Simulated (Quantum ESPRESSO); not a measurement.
# Structure of NaCNO

NaCNO in the trigonal space group R3m; a = 3.469 Å and c = 14.960 Å. The picture shows the structure after relaxing cell and atoms with LDA in Quantum ESPRESSO.

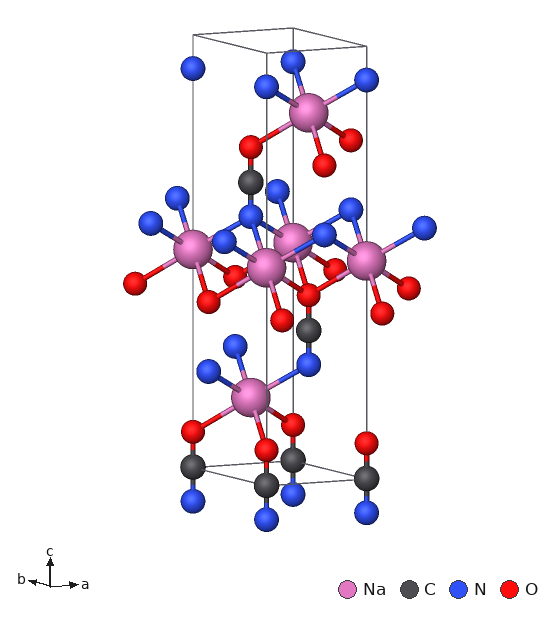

Thin lines mark the conventional cell. Atoms beyond the cell are drawn where they complete the neighbours of those inside.

Around each Na lie three N and three O, at the corners of an octahedron, 2.37–2.40 Å away. Each C has one N and one O neighbours, 1.18–1.22 Å away, in a straight line. Each N is bound to one C and three Na. Each O is bound to one C and three Na. The bonds link all atoms into one three-dimensional net.

With 3 formula units in a cell of 155.9 Å³ the density is 2.08 g/cm³. The run says nothing on whether this crystal structure is the stable one.

The run (Quantum ESPRESSO's pw.x, cell relaxation, LDA, NaCNO, 4 atoms, k-mesh 6×6×6, cutoff 612.3 eV) took 2.1 min on 4 MPI ranks of Arm Neoverse V2, shared host.

[This study's Quantum ESPRESSO runs used version 7.5.]
